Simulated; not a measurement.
# SiH (quartet): PBE0, B3LYP over a scan of the distance Si1–H2, cc-pVQZ

Aim: run SiH (quartet) with these functionals over a scan of the distance Si1–H2, and hold them against the top wave-function level at the same points.

Computed with an electronic-structure code, Gaussian basis. Level: cc-pVQZ, all electrons in the functionals.

The runs, in order: PBE0, B3LYP, at 1.197 Å; 1.336 Å; 1.500 Å; 1.623 Å; 1.802 Å; 2.110 Å; 2.410 Å; 2.775 Å; 3.276 Å; 3.952 Å; 5.117 Å.

10 further runs of the same task are left out: 10 that didn't finish. Runs told in other sessions of the task aren't counted.

### Step 1. The geometry

The geometry derives from a PBE0/def2-TZVP stationary point (not a proven minimum). One bond is set to the value named and the two fragments are kept rigid.

2 atoms, charge 0, spin multiplicity 4.

Atoms are counted from 1 here; the program's logs count them from 0.

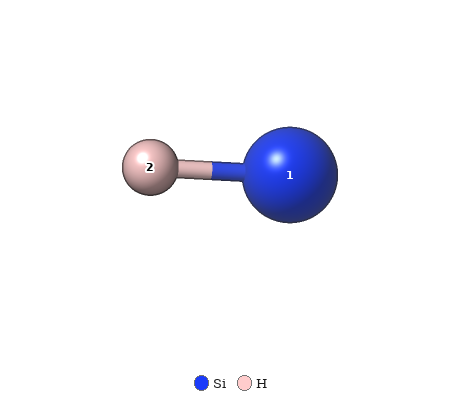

The structure; silicon blue, hydrogen pink; atoms are numbered from 1 in the order of the file.

No dispersion term is added. B3LYP takes the VWN-RPA correlation.

The geometry shown and the zero of energy belong to the point 1.500 Å. The yardstick, UCCSDT(Q), and other wave-function levels (R restricted, U unrestricted, valence and pair active spaces) come from earlier runs.

### Step 2. PBE0, 1.197 Å

in.yaml reads:

```yaml
crystal:
  periodic: [false, false, false]
  atoms:
    - {symbol: Si, position_ang: [0.000000, 0.000000, 0.000000]}
    - {symbol: H, position_ang: [0.000000, 0.000000, 1.197000]}
basis:
  gaussian: {orbitals: cc-pVQZ}
magnetization: {spin_polarized: true, initial_magnetization: 3}
hamiltonian: {xc: {name: PBE0}}
output: {orbitals: {seedname: orbitals}}
```

The run is started by

```
> dft run in.yaml --threads 2 --pin off --events-out ev --progress --plain --max-ram 24576MiB --backend cuda --devices 0, --max-vram 18GiB
```

What it wrote:

```text
Functional definition: PBE0
  name "PBE0"
  cite "Adamo & Barone, J. Chem. Phys. 110, 6158 (1999) doi:10.1063/1.478522"
  cite "Perdew, Burke & Ernzerhof, Phys. Rev. Lett. 77, 3865 (1996) doi:10.1103/PhysRevLett.77.3865"
  parent pbe
  parameter a = 0.25
  parameter kappa = 0.804
  parameter beta = 0.06672455060314922
  exchange = (1 - a)*pbe_x(kappa = kappa, mu = beta*pi^2/3) + a*exact_x
  correlation = pbe_c(beta = beta)
387 factors; their error is unknown
mean field evaluation 1: about -7884.2852 eV, gradient 9.8e0 eV
mean field evaluation 2: about -7884.6785 eV, gradient 6.3e0 eV
mean field evaluation 4: about -7884.9951 eV, gradient 2.6e-1 eV
mean field evaluation 8: about -7885.0513 eV, gradient 3.3e-3 eV
mean field -7885.05125409 eV, -289.7702889083 hartree, gradient 5.5e-5 eV, S^2 3.750652; 0 other end points of the search recorded, 0 dependent functions left out
reference -7885.05128135 eV, -289.7702899100 hartree; 9, 6 occupied and 80, 83 virtual orbitals, 387 factors
Total energy: -7885.05128135 eV, -289.7702899100 hartree
```

Run time: 6.5 s. Hardware: 1 × H100 (card shared with other runs) with 2 threads of AMD EPYC 7R13, shared host; peak host memory 0.78 GiB.

From the report: ⟨S²⟩ of the determinant 3.751 (pure quartet: 3.75).

### Step 3. PBE0, 1.336 Å

in.yaml: that of step 2 with these lines changed.

```diff
@@ -4,3 +4,3 @@
     - {symbol: Si, position_ang: [0.000000, 0.000000, 0.000000]}
-    - {symbol: H, position_ang: [0.000000, 0.000000, 1.197000]}
+    - {symbol: H, position_ang: [0.000000, 0.000000, 1.336000]}
 basis:
```

Launched as before.

What it wrote:

```text
Functional definition: PBE0
  name "PBE0"
  cite "Adamo & Barone, J. Chem. Phys. 110, 6158 (1999) doi:10.1063/1.478522"
  cite "Perdew, Burke & Ernzerhof, Phys. Rev. Lett. 77, 3865 (1996) doi:10.1103/PhysRevLett.77.3865"
  parent pbe
  parameter a = 0.25
  parameter kappa = 0.804
  parameter beta = 0.06672455060314922
  exchange = (1 - a)*pbe_x(kappa = kappa, mu = beta*pi^2/3) + a*exact_x
  correlation = pbe_c(beta = beta)
387 factors; their error is unknown
mean field evaluation 1: about -7885.4144 eV, gradient 7.8e0 eV
mean field evaluation 2: about -7885.6948 eV, gradient 5.0e0 eV
mean field evaluation 4: about -7885.9100 eV, gradient 2.7e-1 eV
mean field evaluation 8: about -7885.9662 eV, gradient 4.5e-3 eV
mean field -7885.96624272 eV, -289.8039141200 hartree, gradient 8.9e-6 eV, S^2 3.750698; 0 other end points of the search recorded, 0 dependent functions left out
reference -7885.96627013 eV, -289.8039151273 hartree; 9, 6 occupied and 80, 83 virtual orbitals, 387 factors
Total energy: -7885.96627013 eV, -289.8039151273 hartree
```

Wall time 6 s (1 × H100 (card shared with other runs) with 2 threads of AMD EPYC 7R13, shared host); peak host memory 0.77 GiB.

From the report: ⟨S²⟩ of the determinant 3.751 (pure quartet: 3.75).

The fields below are evaluated on a grid from the run's orbitals.

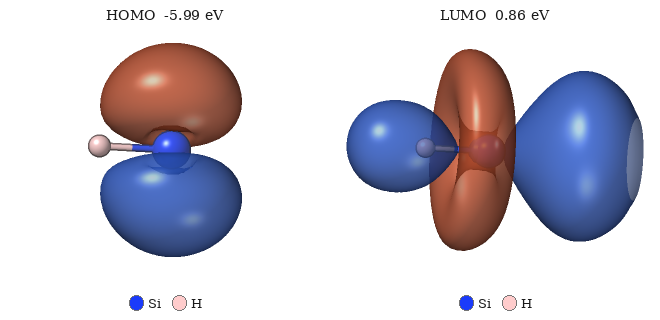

Frontier orbitals at PBE0/cc-pVQZ (alpha spin); each surface holds 70 % of the orbital's density, blue and red mark the sign. The LUMO is diffuse and is cut off by the edge of the grid.

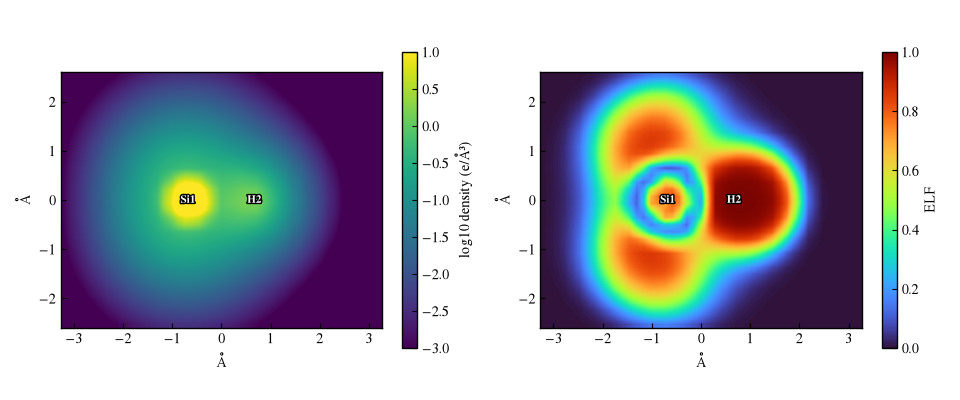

Density (left) and ELF (right) in a plane through or near 2 of the atoms.

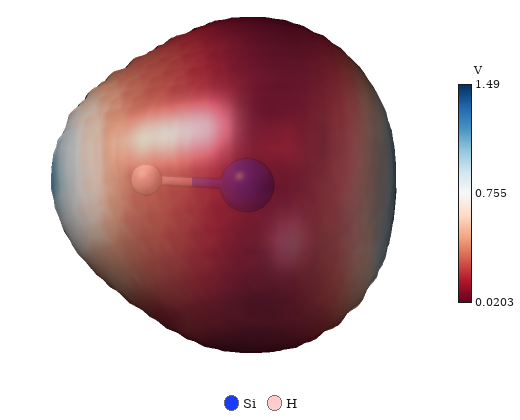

The potential that a unit positive charge feels on the 0.002 e/bohr³ surface, from 0.02 to 1.49 V.

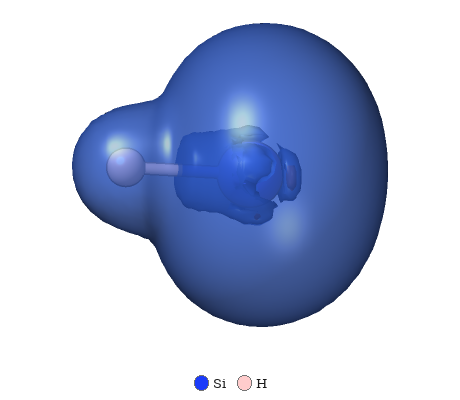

Spin density at ±0.06 e/Å³ (alpha excess blue, beta excess red).

### Step 4. PBE0, 1.500 Å

in.yaml reads:

```yaml
crystal:
  periodic: [false, false, false]
  atoms:
    - {symbol: Si, position_ang: [0.000000, 0.000000, 0.000000]}
    - {symbol: H, position_ang: [0.000000, 0.000000, 1.499536]}
basis:
  gaussian: {orbitals: cc-pVQZ}
magnetization: {spin_polarized: true, initial_magnetization: 3}
hamiltonian: {xc: {name: PBE0}}
output: {forces: true, orbitals: {seedname: orbitals}}
```

Launched as before.

What it wrote, cut to the lines that bear on the results:

```text
Functional definition: PBE0
  name "PBE0"
  cite "Adamo & Barone, J. Chem. Phys. 110, 6158 (1999) doi:10.1063/1.478522"
  cite "Perdew, Burke & Ernzerhof, Phys. Rev. Lett. 77, 3865 (1996) doi:10.1103/PhysRevLett.77.3865"
  parent pbe
[...]
387 factors; their error is unknown
[...]
mean field -7886.23432057 eV, -289.8137657993 hartree, gradient 1.4e-5 eV, S^2 3.751232; 0 other end points of the search recorded, 0 dependent functions left out
[...]
reference -7886.23434801 eV, -289.8137668076 hartree; 9, 6 occupied and 80, 83 virtual orbitals, 387 factors
Total energy: -7886.23434801 eV, -289.8137668076 hartree
Atom 0 at     0.000000     0.000000     0.000000 Å, force    -0.000000     0.000000     0.006770 eV/Å
Atom 1 at     0.000000     0.000000     1.499536 Å, force     0.000000    -0.000000    -0.006770 eV/Å
Dipole moment:    -0.000000    -0.000000     0.000132 e Å
```

Run time: 2.6 s. Hardware: 1 × H100 (card shared with other runs) with 2 threads of AMD EPYC 7R13, shared host; peak host memory 0.78 GiB.

From the report: ⟨S²⟩ of the determinant 3.751 (pure quartet: 3.75).

### Step 5. PBE0, 1.623 Å

in.yaml reads:

```yaml
crystal:
  periodic: [false, false, false]
  atoms:
    - {symbol: Si, position_ang: [0.000000, 0.000000, 0.000000]}
    - {symbol: H, position_ang: [0.000000, 0.000000, 1.623000]}
basis:
  gaussian: {orbitals: cc-pVQZ}
magnetization: {spin_polarized: true, initial_magnetization: 3}
hamiltonian: {xc: {name: PBE0}}
output: {orbitals: {seedname: orbitals}}
```

Same command.

What it wrote:

```text
Functional definition: PBE0
  name "PBE0"
  cite "Adamo & Barone, J. Chem. Phys. 110, 6158 (1999) doi:10.1063/1.478522"
  cite "Perdew, Burke & Ernzerhof, Phys. Rev. Lett. 77, 3865 (1996) doi:10.1103/PhysRevLett.77.3865"
  parent pbe
  parameter a = 0.25
  parameter kappa = 0.804
  parameter beta = 0.06672455060314922
  exchange = (1 - a)*pbe_x(kappa = kappa, mu = beta*pi^2/3) + a*exact_x
  correlation = pbe_c(beta = beta)
387 factors; their error is unknown
mean field evaluation 1: about -7885.8483 eV, gradient 4.8e0 eV
mean field evaluation 2: about -7886.0197 eV, gradient 2.5e0 eV
mean field evaluation 4: about -7886.0829 eV, gradient 2.9e-1 eV
mean field evaluation 8: about -7886.1405 eV, gradient 6.1e-2 eV
mean field evaluation 16: about -7886.1405 eV, gradient 1.3e-5 eV
mean field -7886.14050071 eV, -289.8103179830 hartree, gradient 1.3e-5 eV, S^2 3.752561; 0 other end points of the search recorded, 0 dependent functions left out
reference -7886.14052794 eV, -289.8103189839 hartree; 9, 6 occupied and 80, 83 virtual orbitals, 387 factors
Total energy: -7886.14052794 eV, -289.8103189839 hartree
```

Run time: 4.4 s. Hardware: 1 × H100 (card shared with other runs) with 2 threads of AMD EPYC 7R13, shared host; peak host memory 0.77 GiB.

From the report: ⟨S²⟩ of the determinant 3.753 (pure quartet: 3.75).

From 1.500 Å: +0.094 eV.

### Step 6. PBE0, 1.802 Å

in.yaml: that of step 5 with these lines changed.

```diff
@@ -4,3 +4,3 @@
     - {symbol: Si, position_ang: [0.000000, 0.000000, 0.000000]}
-    - {symbol: H, position_ang: [0.000000, 0.000000, 1.623000]}
+    - {symbol: H, position_ang: [0.000000, 0.000000, 1.802000]}
 basis:
```

Same command.

What it wrote:

```text
Functional definition: PBE0
  name "PBE0"
  cite "Adamo & Barone, J. Chem. Phys. 110, 6158 (1999) doi:10.1063/1.478522"
  cite "Perdew, Burke & Ernzerhof, Phys. Rev. Lett. 77, 3865 (1996) doi:10.1103/PhysRevLett.77.3865"
  parent pbe
  parameter a = 0.25
  parameter kappa = 0.804
  parameter beta = 0.06672455060314922
  exchange = (1 - a)*pbe_x(kappa = kappa, mu = beta*pi^2/3) + a*exact_x
  correlation = pbe_c(beta = beta)
387 factors; their error is unknown
mean field evaluation 1: about -7885.5854 eV, gradient 3.9e0 eV
mean field evaluation 2: about -7885.7378 eV, gradient 1.8e0 eV
mean field evaluation 4: about -7885.7689 eV, gradient 1.2e-1 eV
mean field evaluation 8: about -7885.8249 eV, gradient 2.4e-2 eV
mean field evaluation 16: about -7885.8249 eV, gradient 1.7e-5 eV
mean field -7885.82492479 eV, -289.7987207819 hartree, gradient 1.7e-5 eV, S^2 3.756971; 0 other end points of the search recorded, 0 dependent functions left out
reference -7885.82495120 eV, -289.7987217525 hartree; 9, 6 occupied and 80, 83 virtual orbitals, 387 factors
Total energy: -7885.82495120 eV, -289.7987217525 hartree
```

It took 6.5 s on 1 × H100 (card shared with other runs) with 2 threads of AMD EPYC 7R13, shared host; peak host memory 0.78 GiB.

From the report: ⟨S²⟩ of the determinant 3.757 (pure quartet: 3.75).

From 1.500 Å: +0.409 eV.

### Step 7. PBE0, 2.110 Å

in.yaml: that of step 6 with these lines changed.

```diff
@@ -4,3 +4,3 @@
     - {symbol: Si, position_ang: [0.000000, 0.000000, 0.000000]}
-    - {symbol: H, position_ang: [0.000000, 0.000000, 1.802000]}
+    - {symbol: H, position_ang: [0.000000, 0.000000, 2.110000]}
 basis:
```

Launched as before.

What it wrote:

```text
Functional definition: PBE0
  name "PBE0"
  cite "Adamo & Barone, J. Chem. Phys. 110, 6158 (1999) doi:10.1063/1.478522"
  cite "Perdew, Burke & Ernzerhof, Phys. Rev. Lett. 77, 3865 (1996) doi:10.1103/PhysRevLett.77.3865"
  parent pbe
  parameter a = 0.25
  parameter kappa = 0.804
  parameter beta = 0.06672455060314922
  exchange = (1 - a)*pbe_x(kappa = kappa, mu = beta*pi^2/3) + a*exact_x
  correlation = pbe_c(beta = beta)
387 factors; their error is unknown
mean field evaluation 1: about -7884.9858 eV, gradient 4.1e0 eV
mean field evaluation 2: about -7885.1548 eV, gradient 2.6e0 eV
mean field evaluation 4: about -7885.2290 eV, gradient 3.7e-1 eV
mean field evaluation 8: about -7885.2865 eV, gradient 3.9e-3 eV
mean field -7885.28649064 eV, -289.7789336919 hartree, gradient 1.7e-5 eV, S^2 3.763628; 0 other end points of the search recorded, 0 dependent functions left out
reference -7885.28651722 eV, -289.7789346687 hartree; 9, 6 occupied and 80, 83 virtual orbitals, 387 factors
Total energy: -7885.28651722 eV, -289.7789346687 hartree
```

Wall time 4.1 s (1 × H100 (card shared with other runs) with 2 threads of AMD EPYC 7R13, shared host); peak host memory 0.77 GiB.

From the report: ⟨S²⟩ of the determinant 3.764 (pure quartet: 3.75).

From 1.500 Å: +0.948 eV.

### Step 8. PBE0, 2.410 Å

in.yaml reads:

```yaml
crystal:
  periodic: [false, false, false]
  atoms:
    - {symbol: Si, position_ang: [0.000000, 0.000000, 0.000000]}
    - {symbol: H, position_ang: [0.000000, 0.000000, 2.410000]}
basis:
  gaussian: {orbitals: cc-pVQZ}
magnetization: {spin_polarized: true, initial_magnetization: 3}
hamiltonian: {xc: {name: PBE0}}
output: {forces: true, orbitals: {seedname: orbitals}}
```

The command is unchanged.

What it wrote, cut to the lines that bear on the results:

```text
Functional definition: PBE0
  name "PBE0"
  cite "Adamo & Barone, J. Chem. Phys. 110, 6158 (1999) doi:10.1063/1.478522"
  cite "Perdew, Burke & Ernzerhof, Phys. Rev. Lett. 77, 3865 (1996) doi:10.1103/PhysRevLett.77.3865"
  parent pbe
[...]
387 factors; their error is unknown
[...]
mean field -7884.99372961 eV, -289.7681749223 hartree, gradient 3.1e-5 eV, S^2 3.759431; 1 other end points of the search recorded, 0 dependent functions left out
[...]
reference -7884.99375621 eV, -289.7681758998 hartree; 9, 6 occupied and 80, 83 virtual orbitals, 387 factors
Total energy: -7884.99375621 eV, -289.7681758998 hartree
Atom 0 at     0.000000     0.000000     0.000000 Å, force    -0.000000    -0.000000     0.661642 eV/Å
Atom 1 at     0.000000     0.000000     2.410000 Å, force     0.000000    -0.000000    -0.661642 eV/Å
Dipole moment:     0.000000    -0.000000     0.112361 e Å
```

Run time: 5.5 s. Hardware: 1 × H100 (card shared with other runs) with 2 threads of AMD EPYC 7R13, shared host; peak host memory 0.78 GiB.

From the report: ⟨S²⟩ of the determinant 3.759 (pure quartet: 3.75).

From 1.500 Å: +1.241 eV.

### Step 9. PBE0, 2.775 Å

in.yaml reads:

```yaml
crystal:
  periodic: [false, false, false]
  atoms:
    - {symbol: Si, position_ang: [0.000000, 0.000000, 0.000000]}
    - {symbol: H, position_ang: [0.000000, 0.000000, 2.775000]}
basis:
  gaussian: {orbitals: cc-pVQZ}
magnetization: {spin_polarized: true, initial_magnetization: 3}
hamiltonian: {xc: {name: PBE0}}
output: {orbitals: {seedname: orbitals}}
```

The command is unchanged.

What it wrote:

```text
Functional definition: PBE0
  name "PBE0"
  cite "Adamo & Barone, J. Chem. Phys. 110, 6158 (1999) doi:10.1063/1.478522"
  cite "Perdew, Burke & Ernzerhof, Phys. Rev. Lett. 77, 3865 (1996) doi:10.1103/PhysRevLett.77.3865"
  parent pbe
  parameter a = 0.25
  parameter kappa = 0.804
  parameter beta = 0.06672455060314922
  exchange = (1 - a)*pbe_x(kappa = kappa, mu = beta*pi^2/3) + a*exact_x
  correlation = pbe_c(beta = beta)
387 factors; their error is unknown
mean field evaluation 1: about -7884.4304 eV, gradient 4.4e0 eV
mean field evaluation 2: about -7884.7321 eV, gradient 2.0e0 eV
mean field evaluation 4: about -7884.7762 eV, gradient 2.0e-1 eV
mean field evaluation 8: about -7884.8324 eV, gradient 3.5e-3 eV
mean field evaluation 16: about -7884.8324 eV, gradient 1.2e-5 eV
mean field -7884.83238097 eV, -289.7622454693 hartree, gradient 1.2e-5 eV, S^2 3.756226; 1 other end points of the search recorded, 0 dependent functions left out
reference -7884.83240786 eV, -289.7622464575 hartree; 9, 6 occupied and 80, 83 virtual orbitals, 387 factors
Total energy: -7884.83240786 eV, -289.7622464575 hartree
```

It took 8.5 s on 1 × H100 (card shared with other runs) with 2 threads of AMD EPYC 7R13, shared host; peak host memory 0.78 GiB.

From the report: ⟨S²⟩ of the determinant 3.756 (pure quartet: 3.75).

From 1.500 Å: +1.402 eV.

The fields below are evaluated on a grid from the run's orbitals.

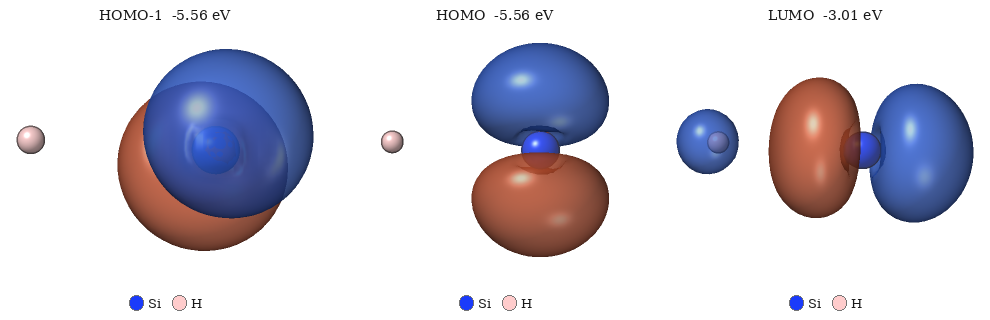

Frontier orbitals at PBE0/cc-pVQZ (alpha spin); each surface holds 70 % of the orbital's density, blue and red mark the sign.

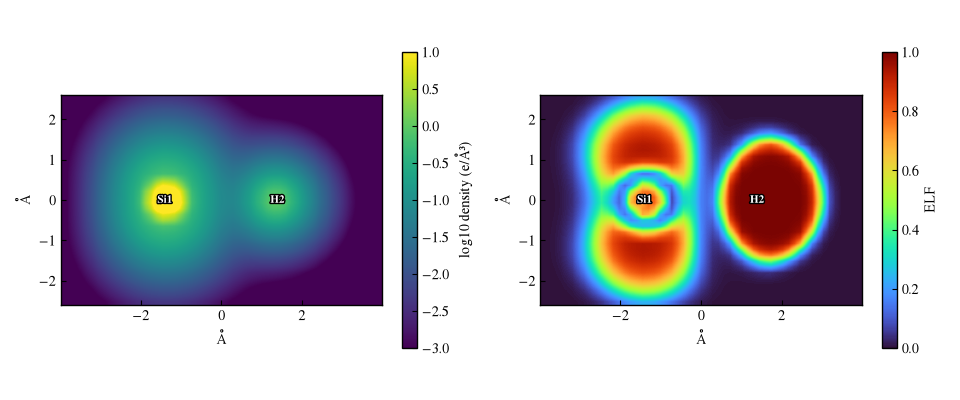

Density (left) and ELF (right) in a plane through or near 2 of the atoms.

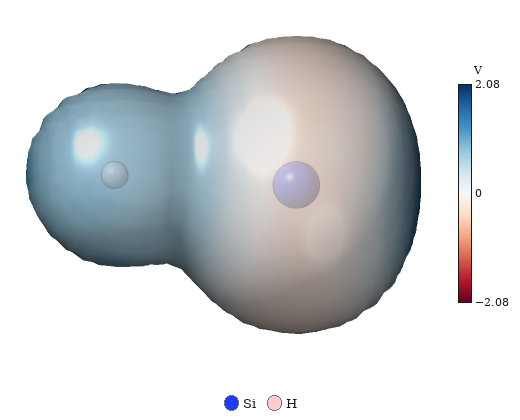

Electrostatic potential on the surface of density 0.002 e/bohr³; red is low, blue high. It runs from -0.31 to 2.08 V.

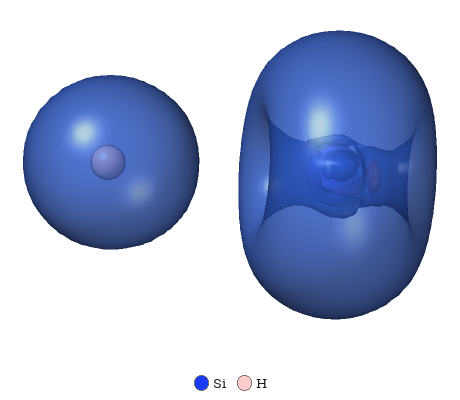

Spin density at ±0.04 e/Å³ (alpha excess blue, beta excess red).

### Step 10. PBE0, 3.276 Å

in.yaml reads:

```yaml
crystal:
  periodic: [false, false, false]
  atoms:
    - {symbol: Si, position_ang: [0.000000, 0.000000, 0.000000]}
    - {symbol: H, position_ang: [0.000000, 0.000000, 3.276000]}
basis:
  gaussian: {orbitals: cc-pVQZ}
magnetization: {spin_polarized: true, initial_magnetization: 3}
hamiltonian: {xc: {name: PBE0}}
output: {forces: true, orbitals: {seedname: orbitals}}
```

The command is unchanged.

What it wrote, cut to the lines that bear on the results:

```text
Functional definition: PBE0
  name "PBE0"
  cite "Adamo & Barone, J. Chem. Phys. 110, 6158 (1999) doi:10.1063/1.478522"
  cite "Perdew, Burke & Ernzerhof, Phys. Rev. Lett. 77, 3865 (1996) doi:10.1103/PhysRevLett.77.3865"
  parent pbe
[...]
387 factors; their error is unknown
[...]
mean field -7884.74893760 eV, -289.7591789819 hartree, gradient 9.8e-6 eV, S^2 3.755715; 1 other end points of the search recorded, 0 dependent functions left out
[...]
reference -7884.74896572 eV, -289.7591800155 hartree; 9, 6 occupied and 80, 83 virtual orbitals, 387 factors
Total energy: -7884.74896572 eV, -289.7591800155 hartree
Atom 0 at     0.000000     0.000000     0.000000 Å, force     0.000000     0.000000     0.087175 eV/Å
Atom 1 at     0.000000     0.000000     3.276000 Å, force     0.000000    -0.000000    -0.087175 eV/Å
Dipole moment:     0.000000     0.000000     0.043949 e Å
```

Run time: 4 s. Hardware: 1 × H100 (card shared with other runs) with 2 threads of AMD EPYC 7R13, shared host; peak host memory 0.78 GiB.

From the report: ⟨S²⟩ of the determinant 3.756 (pure quartet: 3.75).

From 1.500 Å: +1.485 eV.

### Step 11. PBE0, 3.952 Å

in.yaml: that of step 10 with these lines changed.

```diff
@@ -4,3 +4,3 @@
     - {symbol: Si, position_ang: [0.000000, 0.000000, 0.000000]}
-    - {symbol: H, position_ang: [0.000000, 0.000000, 3.276000]}
+    - {symbol: H, position_ang: [0.000000, 0.000000, 3.952000]}
 basis:
```

The command is unchanged.

What it wrote, cut to the lines that bear on the results:

```text
Functional definition: PBE0
  name "PBE0"
  cite "Adamo & Barone, J. Chem. Phys. 110, 6158 (1999) doi:10.1063/1.478522"
  cite "Perdew, Burke & Ernzerhof, Phys. Rev. Lett. 77, 3865 (1996) doi:10.1103/PhysRevLett.77.3865"
  parent pbe
[...]
387 factors; their error is unknown
[...]
mean field -7884.71988522 eV, -289.7581113268 hartree, gradient 7.7e-6 eV, S^2 3.755724; 1 other end points of the search recorded, 0 dependent functions left out
[...]
reference -7884.71991546 eV, -289.7581124380 hartree; 9, 6 occupied and 80, 83 virtual orbitals, 387 factors
Total energy: -7884.71991546 eV, -289.7581124380 hartree
Atom 0 at     0.000000     0.000000     0.000000 Å, force     0.000000    -0.000000     0.017634 eV/Å
Atom 1 at     0.000000     0.000000     3.952000 Å, force    -0.000000    -0.000000    -0.017634 eV/Å
Dipole moment:     0.000000    -0.000000     0.016021 e Å
```

It took 5.5 s on 1 × H100 (card shared with other runs) with 2 threads of AMD EPYC 7R13, shared host; peak host memory 0.78 GiB.

From the report: ⟨S²⟩ of the determinant 3.756 (pure quartet: 3.75).

From 1.500 Å: +1.514 eV.

### Step 12. PBE0, 5.117 Å

in.yaml: that of step 11 with these lines changed.

```diff
@@ -4,3 +4,3 @@
     - {symbol: Si, position_ang: [0.000000, 0.000000, 0.000000]}
-    - {symbol: H, position_ang: [0.000000, 0.000000, 3.952000]}
+    - {symbol: H, position_ang: [0.000000, 0.000000, 5.117000]}
 basis:
```

Same command.

What it wrote, cut to the lines that bear on the results:

```text
Functional definition: PBE0
  name "PBE0"
  cite "Adamo & Barone, J. Chem. Phys. 110, 6158 (1999) doi:10.1063/1.478522"
  cite "Perdew, Burke & Ernzerhof, Phys. Rev. Lett. 77, 3865 (1996) doi:10.1103/PhysRevLett.77.3865"
  parent pbe
[...]
387 factors; their error is unknown
[...]
mean field -7884.71171344 eV, -289.7578110194 hartree, gradient 1.3e-6 eV, S^2 3.755723; 4 other end points of the search recorded, 0 dependent functions left out
[...]
reference -7884.71174714 eV, -289.7578122579 hartree; 9, 6 occupied and 80, 83 virtual orbitals, 387 factors
Total energy: -7884.71174714 eV, -289.7578122579 hartree
Atom 0 at     0.000000     0.000000     0.000000 Å, force    -0.000001    -0.000000     0.002081 eV/Å
Atom 1 at     0.000000     0.000000     5.117000 Å, force     0.000001     0.000000    -0.002081 eV/Å
Dipole moment:    -0.000089     0.000528     0.003159 e Å
```

Run time: 3.6 s. Hardware: 1 × H100 (card shared with other runs) with 2 threads of AMD EPYC 7R13, shared host; peak host memory 0.79 GiB.

From the report: ⟨S²⟩ of the determinant 3.756 (pure quartet: 3.75).

From 1.500 Å: +1.523 eV.

[end of part 1 of 2]
